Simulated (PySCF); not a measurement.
# CHFO: single-point calculation

CHFO (formyl fluoride), multiplicity 3, computed with RPA (PBE)/def2-TZVPP, UKS (PySCF 2.14.0).

The geometry is that of the parent species in another charge or spin state. The geometry comes from this level: GFN2-xTB.

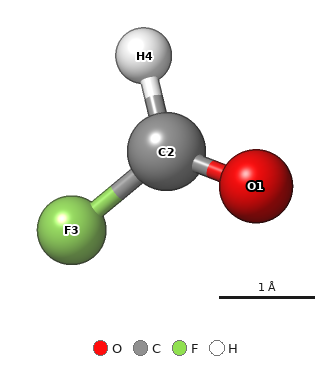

**Figure 1.** The structure (ball-and-stick view, seen at a tilt; atoms are numbered from 1 in the order of the input). Bond lengths as drawn: C–F 1.34 Å, C–H 1.10 Å and C–O 1.17 Å.

Input (calc.py):
```python
from pyscf import gto, dft
from pyscf.gw.urpa import URPA

system = gto.M(
    atom='''
O     -1.681252     0.370424     1.568435
C     -0.093995     0.138593     0.043331
F      1.104299    -2.061427    -0.342702
H      0.670947     1.552429    -1.269064
''',
    unit='bohr',
    spin=2,
    max_memory=1860,
    charge=0,
    basis='def2-tzvpp',
    verbose=4,
)

mf = dft.UKS(system)
mf.xc = 'pbe'
mf.conv_tol = 1e-10
mf.grids.level = 5
mf.kernel()
if not mf.converged:
    mf = mf.newton().run(mf.mo_coeff, mf.mo_occ)

rpa = URPA(mf, frozen=3)
rpa.kernel()
e_exx = mf.to_hf().energy_tot(mf.make_rdm1())
etot = e_exx + rpa.e_corr
print('E = %.10f Eh' % etot)
```

Machine: 1 thread of Arm Neoverse V1, 24 GiB of memory available, shared host.

Command:
```bash
OMP_NUM_THREADS=1 python calc.py
```

Output:
```
PySCF version 2.14.0

[INPUT] num. atoms = 4
[INPUT] num. electrons = 24
[INPUT] charge = 0
[INPUT] spin (= nelec alpha-beta = 2S) = 2
[INPUT] symmetry False subgroup None
[INPUT] Mole.unit = bohr
[INPUT] Symbol           X                Y                Z      unit          X                Y                Z       unit  Magmom
[INPUT]  1 O     -0.889680244214   0.196019939178   0.829980058809 AA   -1.681252000000   0.370424000000   1.568435000000 Bohr   0.0
[INPUT]  2 C     -0.049740011940   0.073340257193   0.022929777726 AA   -0.093995000000   0.138593000000   0.043331000000 Bohr   0.0
[INPUT]  3 F      0.584369864842  -1.090860190375  -0.181350088537 AA    1.104299000000  -2.061427000000  -0.342702000000 Bohr   0.0
[INPUT]  4 H      0.355049862135   0.821510048371  -0.671559747999 AA    0.670947000000   1.552429000000  -1.269064000000 Bohr   0.0

nuclear repulsion = 67.6421681777879
number of shells = 39
number of NR pGTOs = 154
number of NR cGTOs = 107
basis = def2-tzvpp
ecp = {}

******** <class 'pyscf.dft.uks.UKS'> ********
method = UKS
initial guess = minao
damping factor = 0
level_shift factor = 0
DIIS = <class 'pyscf.scf.diis.CDIIS'>
diis_start_cycle = 1
diis_space = 8
diis_damp = 0
SCF conv_tol = 1e-10
SCF conv_tol_grad = None
SCF max_cycles = 50
direct_scf = True
direct_scf_tol = 1e-13
number electrons alpha = 13  beta = 11
XC library pyscf.dft.libxc version 7.0.0
    S. Lehtola, C. Steigemann, M. J.T. Oliveira, and M. A.L. Marques.,  SoftwareX 7, 1–5 (2018)
XC functionals = pbe
    J. P. Perdew, K. Burke, and M. Ernzerhof.,  Phys. Rev. Lett. 77, 3865 (1996)
    J. P. Perdew, K. Burke, and M. Ernzerhof.,  Phys. Rev. Lett. 78, 1396 (1997)
    J. P. Perdew, K. Burke, and M. Ernzerhof.,  Phys. Rev. Lett. 77, 3865 (1996)
    J. P. Perdew, K. Burke, and M. Ernzerhof.,  Phys. Rev. Lett. 78, 1396 (1997)
radial grids:
    Treutler-Ahlrichs [JCP 102, 346 (1995); DOI:10.1063/1.469408] (M4) radial grids

becke partition: Becke, JCP 88, 2547 (1988); DOI:10.1063/1.454033
pruning grids: <function nwchem_prune>
grids dens level: 5
symmetrized grids: False
atomic radii adjust function: <function treutler_atomic_radii_adjust>
small_rho_cutoff = 0
Set gradient conv threshold to 1e-05
tot grids = 153376
init E= -214.009666145533
  alpha nocc = 13  HOMO = -0.0941552206481937  LUMO = 0.0492441304712289
  beta  nocc = 11  HOMO = -0.425540733337886  LUMO = -0.371230298430145

WARN: HOMO -0.0941552206481937 >= LUMO -0.371230298430145

cycle= 1 E= -213.385513238095  delta_E= 0.624  |g|= 0.406  |ddm|= 1.37
  alpha nocc = 13  HOMO = -0.0482159710819552  LUMO = 0.0404991817915707
  beta  nocc = 11  HOMO = -0.251667178910292  LUMO = -0.18959312183296

WARN: HOMO -0.0482159710819552 >= LUMO -0.18959312183296

cycle= 2 E= -213.19887376434  delta_E= 0.187  |g|= 0.807  |ddm|= 0.632
  alpha nocc = 13  HOMO = -0.0850213579843562  LUMO = 0.0655280063793384
  beta  nocc = 11  HOMO = -0.336642252601635  LUMO = -0.292095159550293

WARN: HOMO -0.0850213579843562 >= LUMO -0.292095159550293

cycle= 3 E= -213.444544186819  delta_E= -0.246  |g|= 0.0921  |ddm|= 0.445
  alpha nocc = 13  HOMO = -0.0942190345471374  LUMO = 0.0617210624333424
  beta  nocc = 11  HOMO = -0.346629124040833  LUMO = -0.287600489855173

WARN: HOMO -0.0942190345471374 >= LUMO -0.287600489855173

cycle= 4 E= -213.44454170331  delta_E= 2.48e-06  |g|= 0.096  |ddm|= 0.0946
  alpha nocc = 13  HOMO = -0.095964350722177  LUMO = 0.0624287237599468
  beta  nocc = 11  HOMO = -0.346055759728172  LUMO = -0.289805469879429

WARN: HOMO -0.095964350722177 >= LUMO -0.289805469879429

cycle= 5 E= -213.447463218374  delta_E= -0.00292  |g|= 0.0188  |ddm|= 0.0495
  alpha nocc = 13  HOMO = -0.0917377475501446  LUMO = 0.0634894713242673
  beta  nocc = 11  HOMO = -0.343435660068552  LUMO = -0.28609975514928

WARN: HOMO -0.0917377475501446 >= LUMO -0.28609975514928

cycle= 6 E= -213.447601763513  delta_E= -0.000139  |g|= 0.00646  |ddm|= 0.0187
  alpha nocc = 13  HOMO = -0.0929397639875731  LUMO = 0.063129982620719
  beta  nocc = 11  HOMO = -0.344453977297072  LUMO = -0.286838502978362

WARN: HOMO -0.0929397639875731 >= LUMO -0.286838502978362

cycle= 7 E= -213.447619274725  delta_E= -1.75e-05  |g|= 0.00105  |ddm|= 0.00569
  alpha nocc = 13  HOMO = -0.0928934163877599  LUMO = 0.0631821276602587
  beta  nocc = 11  HOMO = -0.344413991730829  LUMO = -0.286738188380017

WARN: HOMO -0.0928934163877599 >= LUMO -0.286738188380017

cycle= 8 E= -213.447619672664  delta_E= -3.98e-07  |g|= 0.000169  |ddm|= 0.000825
  alpha nocc = 13  HOMO = -0.0929074456025987  LUMO = 0.0631838357805421
  beta  nocc = 11  HOMO = -0.344425040505352  LUMO = -0.286745614430018

WARN: HOMO -0.0929074456025987 >= LUMO -0.286745614430018

cycle= 9 E= -213.447619686931  delta_E= -1.43e-08  |g|= 7.24e-05  |ddm|= 0.000192
  alpha nocc = 13  HOMO = -0.0929092766512198  LUMO = 0.0631780609492196
  beta  nocc = 11  HOMO = -0.344424905308322  LUMO = -0.286748997025697

WARN: HOMO -0.0929092766512198 >= LUMO -0.286748997025697

cycle= 10 E= -213.447619689202  delta_E= -2.27e-09  |g|= 1.2e-05  |ddm|= 6.05e-05
  alpha nocc = 13  HOMO = -0.0929084716301425  LUMO = 0.0631784589706967
  beta  nocc = 11  HOMO = -0.344425163070578  LUMO = -0.286748920215572

WARN: HOMO -0.0929084716301425 >= LUMO -0.286748920215572

cycle= 11 E= -213.44761968928  delta_E= -7.73e-11  |g|= 4.48e-06  |ddm|= 1.43e-05
  alpha nocc = 13  HOMO = -0.0929094268272301  LUMO = 0.0631777404087082
  beta  nocc = 11  HOMO = -0.344426054700205  LUMO = -0.286750214282879
```

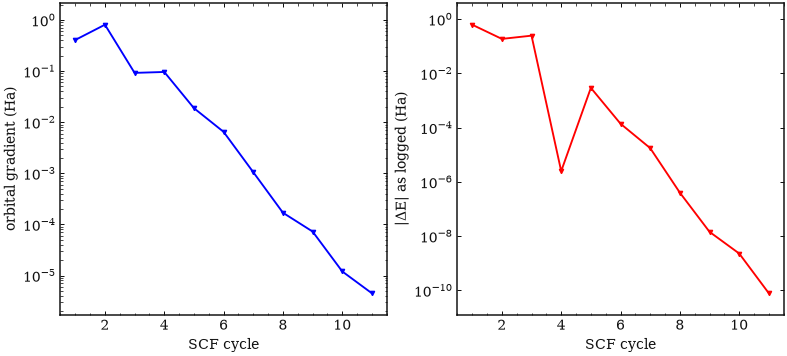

**Figure 2.** Convergence of the self-consistent field: orbital gradient and size of the energy change against the SCF cycle. The residual falls almost steadily, with no more than small rises.

```
WARN: HOMO -0.0929094268272301 >= LUMO -0.286750214282879

Extra cycle  E= -213.447619689282  delta_E= -1.93e-12  |g|= 4.19e-06  |ddm|= 5.35e-06
converged SCF energy = -213.447619689282  <S^2> = 2.0035708  2S+1 = 3.0023796

******** <class 'pyscf.gw.urpa.URPA'> ********
nocc = (np.int64(10), np.int64(8)), nmo = (104, 104)
frozen orbitals 3
mem_avail = 1585.19  mem_blk = 0.09  auxlen = 258

******** <class 'pyscf.df.df.DF'> ********
auxbasis = auxmol.basis = {'F': 'def2-tzvpp-ri', 'O': 'def2-tzvpp-ri', 'H': 'def2-tzvpp-ri', 'C': 'def2-tzvpp-ri'}
Lowest orbital energy difference: ( 1.3216e-01,  5.7676e-02)
E(URPA) = -213.556408166525  E_corr = -0.927564351182711  E_hf = -212.628843815342
E = -213.5566806401 Eh
```

Key numbers:

```csv
quantity,value
outcome,converged
total energy,−213.556681 hartree
SCF energy,−213.447620 hartree
correlation energy,−0.927564 hartree
basis functions,107
⟨S²⟩,2.004
wall time,24 s
peak memory,0.55 GiB
```

Notes:

Further notes kept with the run: logged alpha LUMO and gap are faulty.
